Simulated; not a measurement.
# Sb_C (+1) in a 54-atom cell of SiC (F-43m), part 2 of 2

One charge state (+1) of a substitutional impurity in SiC (F-43m), run in a cell of 54 host atoms with 1 C taken out and 1 Sb put in.

Plane-wave PAW DFT, r2SCAN; relaxation and single points of a defect supercell at fixed charge in a uniform background.

So far: The structure; Relaxation, r2SCAN.

### 3. Levels and charges at this geometry

Level of this step: plane-wave PAW DFT, r2SCAN; single point of a charged defect supercell on the structure relaxed with r2SCAN; PAW set soft_1.

This run also reports how far each state near the gap is spread.

Input file qp1.point/input.yaml:

```yaml
crystal:
  checkpoint: "../qp1.relax.run"
  host: checkpoint
total_charge: 1
basis:
  ecutwfc: 500
  xc_grid: 2
hamiltonian:
  xc: r2scan
  pseudopotentials: { kind: paw, paw: { folder: soft_1 } }
kpoints:
  mp_grid: { grid: [2, 2, 2], shift: [0.5, 0.5, 0.5] }
scf:
  occupations: { method: fixed }
  max_iter: 80
output:
  forces: true
  eigenvalues: true
  charged_corrections:
    epsilon: 7.06
    static_epsilon: 10.43
    defect_position: [0.416667, 0.416667, 0.416667]
  eigenstates: { localisation: true }
  populations: true
  band_densities: [{ bands: [v1, v1] }, { bands: [c1, c1] }]
  write_density: true
  write_potential: true
  volumetric_format: npy
checkpoint:
  read: "../qp1.relax.run"
  write: "../qp1.point.run"
  compress: false
  write_wavefunctions: false
  write_every: 100000
```

The run is started by

```sh
$ dft run input.yaml --threads 4 --pin off --max-ram 7536MiB --backend cpu --events-out ev --progress --plain --runs-dir out
```

Numbers of over 12 decimals in the logs are rounded to 6 here.

Log:

```text
[...]
crystal.checkpoint: the structure is that of <dir>, a `relax` run, at its step 6: its result, under r2scan at a charge of 1 e; 54 atoms read, 0 with a starting moment; crystal.structure_sha256 for this input is
[...]
Crystal: 54 atoms, lattice volume = 558.142 Å³
Basis set: ecut = 500 eV, 14163 PW (Γ), exchange–correlation on 144×144×144 points (8 copies of the dense FFT grid, shifted against one another)
Bands: 167, of which v1, the nominal top of the filled ones, is band 113 counted from 1 (112 counted from 0)
Symmetry: 1 space group operations
[...]
k-points: 4 of 8 (time reversal used)
[...]
SCF iter   1: F=—  HF=-30316.781503 eV  |F-HF|=—  |Δ(HF+E_count)|=         —  Δρ=1.01e-6  dr2=5.42e-9  dr2_τ=7.78e-11  ethr=7.59e-12  ⟨swp⟩=3.0  Hψ=1575  notcnv=0
[...]
SCF iter   2: F=-30316.781503 eV  HF=-30316.781503 eV  |F-HF|=9.13e-10  |Δ(HF+E_count)|=   1.58e-9  Δρ=6.53e-7  dr2=2.29e-9  dr2_τ=3.14e-11  ethr=2.40e-12  ⟨swp⟩=7.0  Hψ=3252  notcnv=0
SCF 1 converged in 2 iterations: F = -30316.781503 eV  dr2 = 2.29e-9
[...]
SCF converged after 2 iterations
Free energy (F): -30316.781503 eV
[...]
Internal energy: -30316.781503 eV  (E = F + TS)
E sigma→0 (E₀):  -30316.781503 eV
Fermi energy:    10.445765 eV
[...]
--- Forces (eV/Å), atoms counted from 1 ---
  atom   1  Si     0.00117585    -0.00317928     0.00072913
  atom   2  C     -0.00587573    -0.00014630     0.00497474
  [... 24 atoms left out ...]
  atom  27  Si     0.00951356     0.00570514     0.00002319
  atom  28  Sb    -0.00458158     0.00428460     0.01461892
  atom  29  Si    -0.00887057    -0.00229257     0.00463318
  atom  30  C     -0.00115047    -0.00191213    -0.00000823
  [... 1 atom left out ...]
  atom  32  C      0.00258674     0.00030378    -0.00031254
  atom  33  Si    -0.00810580     0.01034480    -0.00445210
  atom  34  C      0.00106565    -0.00423235     0.00089906
  [... 9 atoms left out ...]
  atom  44  C      0.00045821     0.00591042     0.00506507
  atom  45  Si     0.00989304    -0.01470536    -0.01819980
  atom  46  C     -0.00086199     0.00608267     0.00184587
  [... 8 atoms left out ...]
  max |Σ_I F_I| component: 2.49e-3 eV/Å
--- Charged-cell corrections in eV (Makov–Payne, q = +1.000 e, ε = 7.060 of the electrons, 10.430 with the ions) ---
[...]
E_corr1          = +0.357746  (monopole, q²α_M/2εL)
  F Makov-Payne    = n/a  (the rows are of the electrons' constant alone; dft place-levels tells what screens the charge)
[...]
--- Band table (eV) ---
[...]
[... further k-points left out ...]
--- Löwdin populations: 54 sites ---
  site symbol       q [e]
     0     Si      2.9357
     1      C      4.9688
  [... 24 atoms left out ...]
    26     Si      3.1700
    27     Sb     14.5807
    28     Si      3.1719
    29      C      4.9685
  [... 1 atom left out ...]
    31      C      4.9698
    32     Si      3.1719
    33      C      4.9684
  [... 9 atoms left out ...]
    43      C      4.9699
    44     Si      3.1717
    45      C      4.9685
  [... 8 atoms left out ...]
  spilling = 0.010001 (of n_electrons = 226.000000)
--- Band densities, each state counted as filled ---
  window                                       electrons  max residual (eV)  cut levels
  bands: [v1, v1]                               2.000000             1.2e-9           0
  bands: [c1, c1]                               2.000000             1.2e-4           0
```

Elapsed: 27 s, on 4 threads of Intel Xeon Platinum 8259CL at 2.50GHz (Skylake/Cascade Lake), shared host; peak memory 2.5 GiB; 97 s of CPU time.

From eigenstates.tsv, first k-point; energies on the run's zero. The participation number counts the atoms that a state is spread over, of 54; bands count from 0.

```
spin  band  energy (eV)  occupation  participation  largest share on  share
both   107        9.094        2.00           37.0               C18   0.05
both   108        9.519        2.00           30.3               C52   0.05
both   109        9.520        2.00           30.3               C14   0.05
both   110        9.865        2.00           11.8              Sb28   0.20
both   111       10.444        2.00           12.1              Sb28   0.19
both   112       10.446        2.00           12.1              Sb28   0.19
both   113       12.333        0.00           42.3              Si27   0.07
both   114       12.579        0.00           44.5              Si45   0.05
both   115       12.579        0.00           44.5              Si33   0.05
both   116       13.331        0.00           46.5              Si27   0.04
both   117       13.422        0.00           46.3              Si45   0.04
```

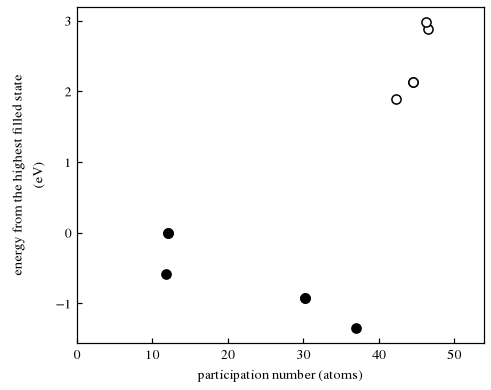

States next to the filling edge at the first k-point: energy against spread. Filled marks are occupied, open marks empty.

Under r2SCAN at the first k-point of a 2×2×2 shifted mesh, the highest filled state is spread over 12 of 54 atoms, and the lowest empty one, 1.89 eV above it, is spread over 42 of 54 atoms.

Löwdin populations of the atoms near the centre, and their excess over far atoms of the same element, which can also hold differences between inequivalent host sites (the log counts sites from 0):

```
atom  distance from the centre (Å)  electrons  excess
Sb28                          0.01     14.581       -
Si45                          2.26      3.172   0.240
Si33                          2.27      3.172   0.240
Si29                          2.27      3.172   0.240
Si27                          2.28      3.170   0.238
 C46                          3.14      4.969   0.005
 C34                          3.14      4.968   0.005
 C44                          3.14      4.970   0.006
```

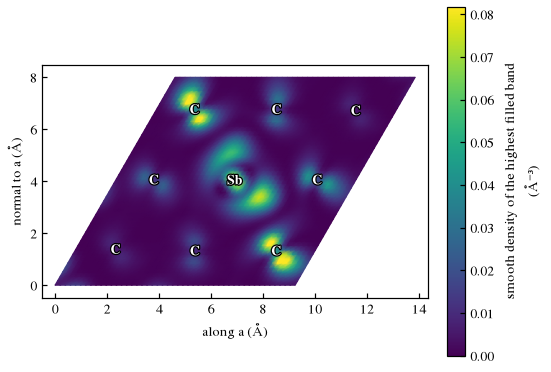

Smooth density of the highest filled band in the ac plane at fractional y = 0.417, through the centre, with atoms of C and Sb within 0.45 Å of it.

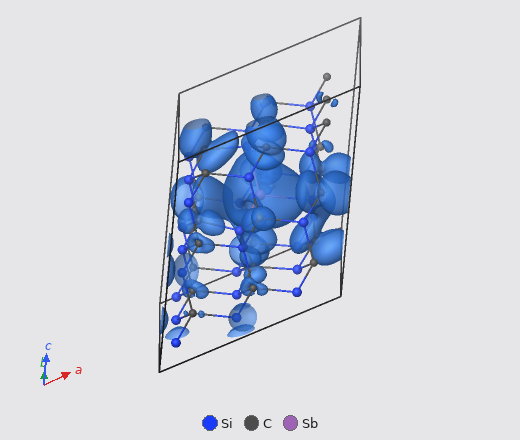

Surface of smooth density of the highest filled band = 0.0078 Å⁻³, which holds about 70 % of the integral of its size.

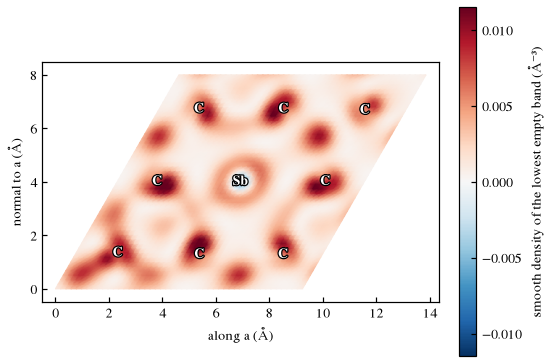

Smooth density of the lowest empty band in the ac plane at fractional y = 0.417, through the centre, with atoms of C and Sb within 0.45 Å of it.

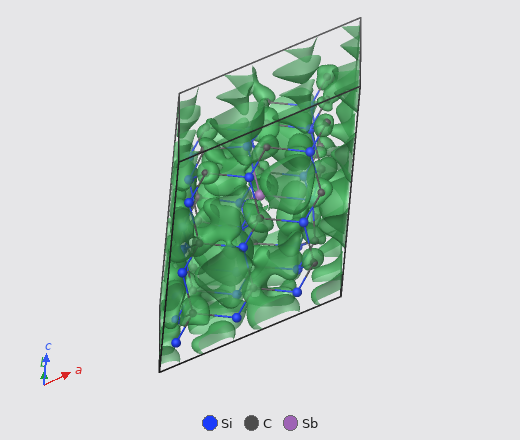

Surface of smooth density of the lowest empty band = 0.0051 Å⁻³, which holds about 50 % of the integral of its size.

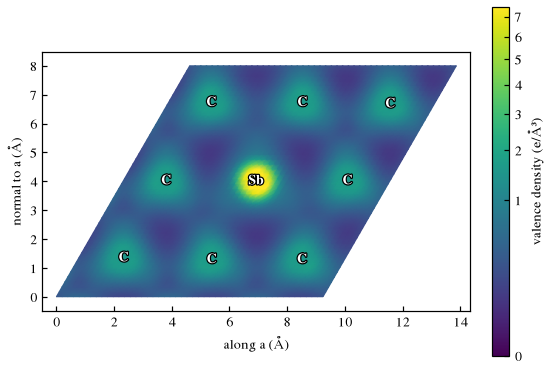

Valence density in the ac plane at fractional y = 0.417, through the centre, with atoms of C and Sb within 0.45 Å of it. It is the smooth field of the valence electrons, not physical close to the nuclei. The colour scale is stretched toward low values.

From the caveats of place-levels on the r2SCAN run of this state at a 2×2×2 shifted mesh, each cut to its opening words:

- charge +1: it parts from the run at its places by a charge that spreads by about 2.5 Å along one vector (1.3 Å or more is wide), by its potential at epsilon 7.06, taken [...]
- charge +1: its alignment with the host at atomic sites is doubtful: the mean over the far sites moves by +0.1046 eV from their farther parts to their nearer, more than [...]

### 4. Results

```
charge                                                                 : +1
total moment                                                           : none, the run has no spin polarisation
energy gained in the first finished relaxation of this state as set up : 15.64 eV, from the randomly displaced start
largest displacement from the ideal sites                              : 0.39 Å
neighbours of Sb28                                                     : Si 2.27, Si 2.27, Si 2.27, Si 2.27, C 3.14, C 3.14, C 3.14, C 3.14, C 3.14, C 3.14, C 3.14, C 3.14, C 3.14, C 3.14 Å
move of Sb28 off its site                                              : 0.00 Å
highest filled state at the first k-point                              : spread over 12 of 54 atoms
lowest empty state at the first k-point                                : 1.89 eV above it, spread over 42 of 54 atoms
```

In words: At charge +1 the cell relaxes by 15.64 eV from its start (a figure that depends in part on that start) in its first finished relaxation; after the last one (r2SCAN) atoms stand up to 0.39 Å from the ideal sites; at the first k-point the highest filled state is spread over 12 of 54 atoms and the lowest empty one lies 1.89 eV above it. place-levels (r2SCAN) holds charge +1 at 0 μB, and puts (+1/0) at 1.80 eV (with band filling) (no change of the lowest state) above the valence top, with a gap of 1.71 eV. The energy fell by 15.639 eV from the randomly displaced start; against the sites as typed, Si27 ends farthest off, by 0.39 Å, once the mean shift is taken out. Against a neutral run at the same places, place-levels reads the difference in charge as wide (2.51 Å where it is widest against the cell, wide from 1.31 Å); the carrier so read can be that of either run. What this leaves open: r2SCAN makes the gap too small and tends to spread out bound carriers; spin–orbit coupling, which can matter with heavy atoms, is left out.

[Logs are printed without paths, hosts, clocks, repeated set-up lines and the standing remarks that a program may print on its own settings, such as how far it seeks lower states.]

[Hosts, paths, dates, database ids (printed as entryN), source tags and the programs' standing remarks are cut or masked in the printed files.]

[A defect's name tells the site on which it was built; relaxed atoms can leave that site.]

[For some hosts the program warned that the k-mesh of the response run may be too coarse for force constants and the static dielectric constant; such warnings are not shown here.]
